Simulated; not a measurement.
# Meshes and cutoff for the phonons of AgI (F-43m)

Aim: how dense must the meshes and how high the cutoff be for the phonons of AgI (F-43m)?

Program: an electronic-structure code. Level of theory: DFT LDA, scalar-relativistic, plane waves, PAW; PAW set soft_1. Results are calculated unless marked as measured.

The database entry behind the starting cell differs from later determinations by our own check (about 0.3 % short), so it need not match the best structure at ambient conditions.

## 1. The starting structure

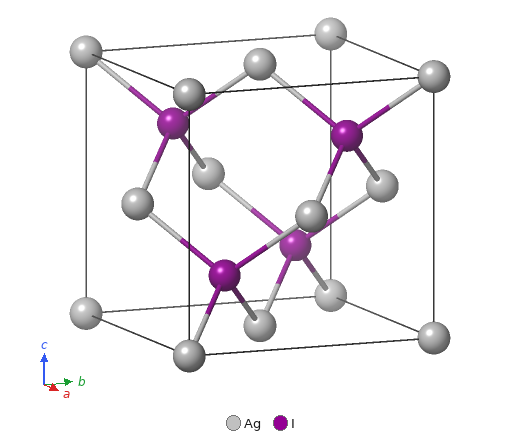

The starting structure, seen slightly off an axis (silver light grey, iodine purple). This picture shows the conventional cell, with its axes. Bonds to atoms that aren't drawn are left out. Some periodic images of atoms are drawn too.

## 2. Relaxing to small forces for the phonons

The k mesh is raised to 12×12×12 since a zone-centre run on the first mesh warned that it was too coarse for the force constants, and the cell is relaxed again on it.

Contents of input.yaml:

```yaml
crystal:
  lattice:
    - [0.0, 3.1740386825, 3.1740386825]
    - [3.1740386825, 0.0, 3.1740386825]
    - [3.1740386825, 3.1740386825, 0.0]
  atoms:
    - { symbol: Ag, position: [0.0, 0.0, 0.0] }
    - { symbol: I, position: [0.25, 0.25, 0.25] }
kpoints:
  mp_grid: { grid: [12, 12, 12] }
hamiltonian:
  xc: lda
  pseudopotentials: { kind: paw, paw: { folder: soft_1 }, xc_functional: pbe }
scf:
  occupations: { method: fixed }
output:
  forces: true
  stress: true
  eigenvalues: true
relax:
  adjacent_minimum: "off"
  f_tol: 0.001
  max_steps: 60
  cell: { stress_tol: 0.01 }
```

Launch:

```bash
> dft run input.yaml --threads 4 --pin off --max-ram 10240MiB --backend cpu --events-out ev --progress --plain --runs-dir out
```

Numbers of over 12 decimals in the logs are rounded to 6 here.

Log:

```text
Engine: dft, x86_64-unknown-linux-gnu
Pseudopotentials: kind: paw
Pseudopotential: Ag, paw, valence charge 19, recommended cutoff 420 eV (normal), soft_1/Ag.paw
Pseudopotential: I, paw, valence charge 17, recommended cutoff 420 eV (normal), soft_1/I.paw
Functional definition: SPW92
  exchange = slater_x
  correlation = pw_c
Crystal: 2 atoms, lattice volume = 63.954 Å³
[...]
--- Relaxed structure (1 steps of the walk, 1 accepted, 1 SCFs on fresh bases) ---
  F+E_penalty+E_count = -14814.43799633 eV   max|allowed force component| = 7.517e-17 eV/Å   (the final SCF, on the basis selected at the relaxed cell)
  cell:  # Å, volume = 63.9538 Å³
    - [0.0, 3.1740386825, 3.1740386825]
    - [3.1740386825, 0.0, 3.1740386825]
    - [3.1740386825, 3.1740386825, 0.0]
  atoms:
    - { symbol: Ag, position: [0.0, 0.0, 0.0] }
    - { symbol: I, position: [0.25, 0.25, 0.25] }
[key lines of the parts left out:]
SCF converged after 6 iterations
Free energy (F): -14814.437996 eV
Fermi energy:    7.561886 eV
P = ⅓ Tr σ = -0.0021 GPa (-0.021 kbar)
```

It took 3.7 s on 4 threads of AMD EPYC 7R13 (Zen 3), shared host; peak memory 0.47 GiB.

Little changed from the start: no atom moved by 0.005 Å and no cell edge by 0.1 %.

This step gave:

| Item | Value |
| --- | --- |
| pressure | -0.002091 GPa |
| gap on the k-mesh | 1.058 eV |
| volume per atom | 31.98 Å³ |
| direct gap on mesh | 1.058 eV |

The forces vanish by symmetry and the pressure is -0.002 GPa, within the tolerances set. The cell now holds 31.98 Å³/atom.

## 3. The dispersion

Stability and thermal properties need the whole zone. Linear response on a 4×4×4 q mesh gives force constants as far as a supercell of that size would, and the tensors from the zone-centre run are typed in so that the long-range dipole term is interpolated apart.

input.yaml, the sections that differ from step 2:

```yaml
output:
  eigenvalues: true
phonons:
  method: dfpt
  qmesh: [4, 4, 4]
  temperatures: { t_max: 1000, t_step: 50 }
  qpath:
    path:
      - [[0.0, 0.0, 0.0], [-0.5, -0.5, 0.0], [-0.375, -0.375, 0.25]]
      - [[-0.375, 0.0, 0.375], [0.0, 0.0, 0.0], [0.0, 0.0, 0.5], [-0.5, -0.25, 0.25], [-0.5, -0.5, 0.0]]
    npoints: 10
  non_analytic_term:
    high_frequency_dielectric_tensor: [[5.9302, 0.0, 0.0], [0.0, 5.9302, 0.0], [0.0, 0.0, 5.9302]]
    born_effective_charges:
      - { species: Ag, tensor: [[1.1802, 0.0, 0.0], [0.0, 1.1802, 0.0], [0.0, 0.0, 1.1802]] }
      - { species: I, tensor: [[-1.1802, 0.0, 0.0], [0.0, -1.1802, 0.0], [0.0, 0.0, -1.1802]] }
    source: "zone-centre run at this cell"
# crystal, kpoints, hamiltonian, scf: as in step 2
# relax: removed
```

Log:

```text
Warning: phonons: the dynamical matrix that this run interpolates holds no multipole term above the dipole-dipole one, and a site of this crystal is no centre of inversion, so its interpolated transverse optical and acoustic branches and sound speeds can stay off near Gamma, and the density of states and the thermodynamics with them. What a run solves at a wave vector of phonons.qpoints, Gamma apart, where the deck admits one, is free of this, and under fd what a larger phonons.supercell samples
[...]
Crystal: 2 atoms, lattice volume = 63.954 Å³
Basis set: ecut = 420 eV, 1243 PW (Γ), exchange–correlation on 64×64×64 points (8 copies of the dense FFT grid, shifted against one another)
Bands: 22, of which v1, the nominal top of the filled ones, is band 18 counted from 1 (17 counted from 0)
Symmetry: 24 space group operations
k-points: 72 of 1728 (time reversal used)
[...]
SCF iter   1: F=—  HF=-14815.125714 eV  |F-HF|=—  |Δ(HF+E_count)|=         —  Δρ=4.38e-2  dr2=2.05e0  ethr=3.10e-3  ⟨swp⟩=4.8  Hψ=6113  notcnv=0  defer=133
[...]
SCF iter  10: F=-14814.437997 eV  HF=-14814.437997 eV  |F-HF|=5.46e-12  |Δ(HF+E_count)|=  1.46e-11  Δρ=5.24e-8  dr2=2.71e-12  ethr=1.00e-12  ⟨swp⟩=11.4  Hψ=10376  notcnv=0
SCF 1 converged in 10 iterations: F = -14814.437997 eV  dr2 = 2.71e-12
[...]
NSCF: frozen V_eff on 72 k-points
[...]
DFPT response loops at q = (0, 0, 0) (fractional): preconditioner auto → none (the input reference at scf.mixing.eps_inf says where Resta's filter doesn't serve); β = 0.50; Broyden in place of MSR1
[...]
SCF converged after 10 iterations
Free energy (F): -14814.437997 eV
[...]
Internal energy: -14814.437997 eV  (E = F + TS)
E sigma→0 (E₀):  -14814.437997 eV
Fermi energy:    7.561888 eV
[...]
--- Band table (eV; the first three rows and the last of 72) ---
  k-point 0: bands = [... 14 lower, 4.1369, 7.5619, 7.5619, 7.5619, 8.6204, 13.1013, 13.1013, 13.1013]
  k-point 1: bands = [... 14 lower, 4.1344, 7.1181, 7.5022, 7.5022, 9.0221, 12.9645, 13.1923, 13.1923]
  k-point 2: bands = [... 14 lower, 4.1301, 6.3757, 7.3438, 7.3438, 9.5969, 12.8435, 13.4077, 13.4077]
  k-point 71: bands = [... 14 lower, 4.3809, 4.5160, 5.0607, 5.6935, 12.3724, 12.5496, 13.7854, 14.3856]
--- Phonons (Γ-DFPT): 2 representative perturbations + reference (Σ response iterations 6) ---
  ASR residual: 1.323e-4 → 0.000e0 eV/Å²; symmetrization residual: 3.945e-5 eV/Å²
  ASR residual per site (eV/Å²): 1.32e-4 6.77e-5
  Γ frequencies (cm⁻¹): 0.00 0.00 0.00 117.51 117.51 117.51
--- Phonons (arbitrary-q DFPT): 8 irreducible q on the 4×4×4 mesh ---
  q = [0.0000, 0.0000, 0.0000] (star 1, of the zone-centre solve; hermiticity 2.66e-5, symmetrization 1.07e-11): -0.00 0.00 0.00 117.51 117.51 117.51
  q = [0.0000, 0.0000, 0.2500] (star 8, 2 solved perturbations on 936 of 1728 k-point pairs; hermiticity 4.28e-6, symmetrization 6.48e-12): 17.23 17.23 61.00 121.79 121.79 131.62
[...]
q = [0.0000, 0.2500, 0.2500] (star 6, 4 solved perturbations in 1608 linear systems a pass and spin channel, the states on 510 of 1728 k-point pairs; hermiticity 3.47e-6, symmetrization 1.34e-12): 24.66 24.66 66.07 126.21 126.21 128.63
[...]
sum rule: each row above includes the acoustic sum rule's correction from the zone centre's row sums; it moved no ω² by more than (0.58 cm⁻¹)²
  mesh force constants: q→R imaginary residual 1.96e-18; ASR residual 1.323e-4 → 0.000e0 eV/Å²; symmetrization residual 3.553e-15 eV/Å²
  interpolated dispersion: 63 rows × 6 modes
  density of states and harmonic sums: on the 20×20×20 q-mesh, interpolated from the force constants of a 4×4×4 supercell (with the dipole–dipole term of supplied tensors)
  largest difference from the sums on the solved wave vectors: F 1.29e-2 eV, S 1.69e-5 and C_V 4.01e-6 eV/K
  zero-point energy: 0.032315 eV/cell   skipped modes (ω ≤ 0): 3   left out of the sums: 6.25e-5 of the cell's modes: C_V's classical limit lies that fraction below 3 k_B per atom; for a crystal, a wire or a layer, F and S can be off by more, and a phonons.interpolated_qmesh denser along its periods is the remedy for the sampling
```

It took 5.5 min on 4 threads; peak memory 4.8 GiB.

Reading the cycles: dr2 is the Hartree energy of the density residual (eV), the measure of convergence; HF is the Harris–Foulkes estimate of the energy, which meets the free energy F at convergence.

Numbers from this step:

```
sum-rule residual before enforcement                       : 1.32e-4 eV/Å²
lowest frequency on the path                               : 0 cm⁻¹
point group                                                : -43m
highest frequency on the path or at a solved wavevector    : 138 cm⁻¹
mean frequency                                             : 86.9 cm⁻¹
Debye temperature (second moment)                          : 182 K
logarithmic mean frequency                                 : 70.3 cm⁻¹
highest optical mode at the zone centre (no LO-TO term)    : 117.5 cm⁻¹
lowest optical zone-centre mode                            : 117.5 cm⁻¹
lowest mode on the q mesh (acoustic modes at Γ apart)      : 17.23 cm⁻¹
zero-point energy per atom                                 : 16.16 meV
heat capacity at 300 K                                     : 24.49 J/(mol atoms K)
vibrational entropy at 300 K                               : 52.28 J/(mol atoms K)
edges of the widest gap between branches, on path and mesh : 99.1, 116.7 cm⁻¹
```

Frequencies (cm⁻¹) solved at each irreducible wavevector; negative means imaginary. Frequencies by wavevector, by row:

| q in reciprocal lattice units | star | mode 1 | mode 2 | mode 3 | mode 4 | mode 5 | mode 6 |
| --- | --- | --- | --- | --- | --- | --- | --- |
| 0 0 0 | 1 | 0 | 0 | 0 | 117.5 | 117.5 | 117.5 |
| 0 0 0.25 | 8 | 17.2 | 17.2 | 61 | 121.8 | 121.8 | 131.6 |
| 0 0 -0.5 | 4 | 20.5 | 20.5 | 83.5 | 125.5 | 125.5 | 133.3 |
| 0 0.25 0.25 | 6 | 24.7 | 24.7 | 66.1 | 126.2 | 126.2 | 128.6 |
| 0 0.25 -0.5 | 24 | 25.8 | 34.9 | 88.2 | 122.8 | 129.8 | 135.7 |
| 0 0.25 -0.25 | 12 | 23 | 36 | 80.4 | 125 | 125.8 | 135.2 |
| 0 -0.5 -0.5 | 3 | 26.7 | 26.7 | 99.1 | 121.1 | 133.8 | 133.8 |
| 0.25 -0.5 -0.25 | 6 | 34.5 | 34.8 | 96.9 | 116.7 | 134.4 | 137.2 |

Interpolated from a 4×4×4 q mesh, with the LO-TO term (at Γ the limit along the path; where Γ stands inside the path, tables give the limit on arrival). Phonon branches along the path, in cm⁻¹:

| point | branch 1 | branch 2 | branch 3 | branch 4 | branch 5 | branch 6 |
| --- | --- | --- | --- | --- | --- | --- |
| Γ | 0 | 0 | 0 | 118 | 118 | 130 |
| X | 27 | 27 | 99 | 121 | 134 | 134 |
| U | 26 | 36 | 96 | 120 | 131 | 138 |
| jump to K | 26 | 36 | 96 | 120 | 131 | 138 |
| Γ | 0 | 0 | 0 | 118 | 118 | 130 |
| L | 20 | 20 | 84 | 126 | 126 | 133 |
| W | 34 | 35 | 97 | 117 | 134 | 137 |
| X | 27 | 27 | 99 | 121 | 134 | 134 |

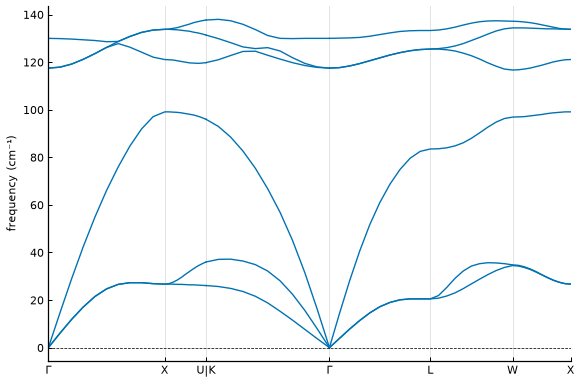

Phonon branches along the path.

Symmetry leaves 8 wavevectors to solve. The lowest mode among them, the acoustic zeros apart, lies at q = (0, 0, 0.25) and is real, 17.2 cm⁻¹.

## 4. Another q mesh, q mesh 2×2×2

The q mesh is changed to 2×2×2, to see how far the force constants must reach.

Changes to input.yaml since step 3:

```diff
@@ -19,3 +19,3 @@
   method: dfpt
-  qmesh: [4, 4, 4]
+  qmesh: [2, 2, 2]
   temperatures: { t_max: 1000, t_step: 50 }
```

Log:

```text
[...]
Crystal: 2 atoms, lattice volume = 63.954 Å³
Basis set: ecut = 420 eV, 1243 PW (Γ), exchange–correlation on 64×64×64 points (8 copies of the dense FFT grid, shifted against one another)
Bands: 22, of which v1, the nominal top of the filled ones, is band 18 counted from 1 (17 counted from 0)
Symmetry: 24 space group operations
k-points: 72 of 1728 (time reversal used)
[...]
SCF iter   1: F=—  HF=-14815.125714 eV  |F-HF|=—  |Δ(HF+E_count)|=         —  Δρ=4.38e-2  dr2=2.05e0  ethr=3.10e-3  ⟨swp⟩=4.8  Hψ=6113  notcnv=0  defer=133
[...]
SCF iter  10: F=-14814.437997 eV  HF=-14814.437997 eV  |F-HF|=5.46e-12  |Δ(HF+E_count)|=  1.46e-11  Δρ=5.24e-8  dr2=2.71e-12  ethr=1.00e-12  ⟨swp⟩=11.4  Hψ=10376  notcnv=0
SCF 1 converged in 10 iterations: F = -14814.437997 eV  dr2 = 2.71e-12
[...]
SCF converged after 10 iterations
Free energy (F): -14814.437997 eV
[...]
Internal energy: -14814.437997 eV  (E = F + TS)
E sigma→0 (E₀):  -14814.437997 eV
Fermi energy:    7.561888 eV
[...]
--- Band table (eV; the first three rows and the last of 72) ---
  k-point 0: bands = [... 14 lower, 4.1369, 7.5619, 7.5619, 7.5619, 8.6204, 13.1013, 13.1013, 13.1013]
  k-point 1: bands = [... 14 lower, 4.1344, 7.1181, 7.5022, 7.5022, 9.0221, 12.9645, 13.1923, 13.1923]
  k-point 2: bands = [... 14 lower, 4.1301, 6.3757, 7.3438, 7.3438, 9.5969, 12.8435, 13.4077, 13.4077]
  k-point 71: bands = [... 14 lower, 4.3809, 4.5160, 5.0607, 5.6935, 12.3724, 12.5496, 13.7854, 14.3856]
[...]
ASR residual: 1.323e-4 → 0.000e0 eV/Å²; symmetrization residual: 3.945e-5 eV/Å²
  ASR residual per site (eV/Å²): 1.32e-4 6.77e-5
  Γ frequencies (cm⁻¹): 0.00 0.00 0.00 117.51 117.51 117.51
--- Phonons (arbitrary-q DFPT): 3 irreducible q on the 2×2×2 mesh ---
[...]
interpolated dispersion: 63 rows × 6 modes
[...]
```

Wall time 50 s (4 threads); peak memory 1.6 GiB; 3.2 min of CPU time.

This step gave:

```yaml
highest_frequency_on_the_path_or_at_a_solved_wavevector: 139 cm⁻¹
mean_frequency: 86.5 cm⁻¹
debye_temperature_second_moment: 181 K
logarithmic_mean_frequency: 69.9 cm⁻¹
lowest_mode_on_the_q_mesh_acoustic_modes_at_gamma_apart: 20.53 cm⁻¹
zero_point_energy_per_atom: 16.09 meV
vibrational_entropy_at_300_k: 52.44 J/(mol atoms K)
edges_of_the_widest_gap_between_branches_on_path_and_mesh: 99.1, 113.6 cm⁻¹
```

Frequencies (cm⁻¹) solved at each irreducible wavevector; negative means imaginary. Frequencies by wavevector, by row:

| q in reciprocal lattice units | star | mode 1 | mode 2 | mode 3 | mode 4 | mode 5 | mode 6 |
| --- | --- | --- | --- | --- | --- | --- | --- |
| 0 0 0 | 1 | 0 | 0 | 0 | 117.5 | 117.5 | 117.5 |
| 0 0 -0.5 | 4 | 20.5 | 20.5 | 83.5 | 125.5 | 125.5 | 133.3 |
| 0 -0.5 -0.5 | 3 | 26.7 | 26.7 | 99.1 | 121.1 | 133.8 | 133.8 |

Interpolated from a 2×2×2 q mesh, rough between the solved points, with the LO-TO term (at Γ the limit along the path; where Γ stands inside the path, tables give the limit on arrival). The phonon branches at the labelled points (cm⁻¹):

| point | branch 1 | branch 2 | branch 3 | branch 4 | branch 5 | branch 6 |
| --- | --- | --- | --- | --- | --- | --- |
| Γ | 0 | 0 | 0 | 118 | 118 | 130 |
| X | 27 | 27 | 99 | 121 | 134 | 134 |
| U | 26 | 44 | 92 | 117 | 131 | 138 |
| jump to K | 26 | 44 | 92 | 117 | 131 | 138 |
| Γ | 0 | 0 | 0 | 118 | 118 | 130 |
| L | 20 | 20 | 84 | 126 | 126 | 133 |
| W | 38 | 40 | 92 | 114 | 135 | 137 |
| X | 27 | 27 | 99 | 121 | 134 | 134 |

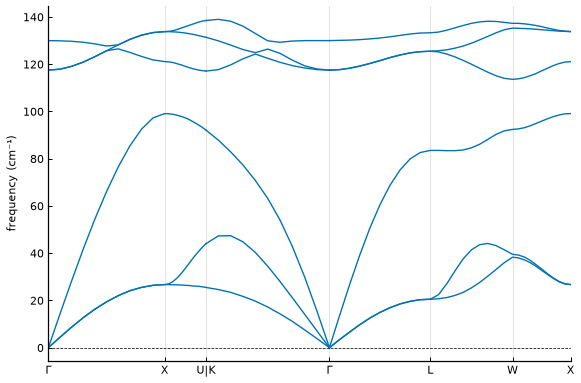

Phonon branches along the path.

The mean frequency is 86.5 cm⁻¹, -0.4 cm⁻¹ against the base run.

On this path the spectrum ends at 139 cm⁻¹ (between K and Γ). No branch goes imaginary on this path.

## 5. Another q mesh, q mesh 3×3×3

The q mesh is changed to 3×3×3, to see how far the force constants must reach.

Changes to input.yaml since step 4:

```diff
@@ -19,3 +19,3 @@
   method: dfpt
-  qmesh: [2, 2, 2]
+  qmesh: [3, 3, 3]
   temperatures: { t_max: 1000, t_step: 50 }
```

Log:

```text
[...]
Crystal: 2 atoms, lattice volume = 63.954 Å³
Basis set: ecut = 420 eV, 1243 PW (Γ), exchange–correlation on 64×64×64 points (8 copies of the dense FFT grid, shifted against one another)
Bands: 22, of which v1, the nominal top of the filled ones, is band 18 counted from 1 (17 counted from 0)
Symmetry: 24 space group operations
k-points: 72 of 1728 (time reversal used)
[...]
k-point 71: bands = [... 14 lower, 4.3809, 4.5160, 5.0607, 5.6935, 12.3724, 12.5496, 13.7854, 14.3856]
[...]
ASR residual: 1.323e-4 → 0.000e0 eV/Å²; symmetrization residual: 3.945e-5 eV/Å²
  ASR residual per site (eV/Å²): 1.32e-4 6.77e-5
  Γ frequencies (cm⁻¹): 0.00 0.00 0.00 117.51 117.51 117.51
--- Phonons (arbitrary-q DFPT): 4 irreducible q on the 3×3×3 mesh ---
[...]
interpolated dispersion: 63 rows × 6 modes
[...]
[key lines of the parts left out:]
SCF converged after 10 iterations
Free energy (F): -14814.437997 eV
Fermi energy:    7.561888 eV
```

The job ended after 2.4 min (4 threads; peak memory 2.8 GiB).

Numbers from this step:

| Quantity | Value |
| --- | --- |
| highest frequency on the path or at a solved wavevector | 138.1 cm⁻¹ |
| mean frequency | 86.6 cm⁻¹ |
| Debye temperature (second moment) | 182 K |
| logarithmic mean frequency | 69.4 cm⁻¹ |
| lowest mode on the q mesh (acoustic modes at Γ apart) | 19.37 cm⁻¹ |
| zero-point energy per atom | 16.11 meV |
| vibrational entropy at 300 K | 52.60 J/(mol atoms K) |
| edges of the widest gap between branches, on path and mesh | 99.5, 117.1 cm⁻¹ |

Frequencies (cm⁻¹) solved at each irreducible wavevector; negative means imaginary. Frequencies by wavevector, by row:

| q in reciprocal lattice units | star | mode 1 | mode 2 | mode 3 | mode 4 | mode 5 | mode 6 |
| --- | --- | --- | --- | --- | --- | --- | --- |
| 0 0 0 | 1 | 0 | 0 | 0 | 117.5 | 117.5 | 117.5 |
| 0 0 0.3333 | 8 | 19.4 | 19.4 | 73.7 | 123.7 | 123.7 | 132.4 |
| 0 0.3333 0.3333 | 6 | 26.6 | 26.6 | 82.4 | 126.3 | 130.1 | 130.1 |
| 0 0.3333 -0.3333 | 12 | 25.9 | 38.2 | 92.1 | 120.8 | 129.8 | 138.1 |

The mean frequency is 86.6 cm⁻¹, -0.3 cm⁻¹ against the base run.

(Continued in part 2 of 3.)

[Logs are printed without paths, hosts, clocks, repeated set-up lines and the standing remarks that a program may print on its own settings, such as how far it seeks lower states.]

[Hosts, paths, dates, database ids (printed as entryN), source tags and the programs' standing remarks are cut or masked in the printed files.]
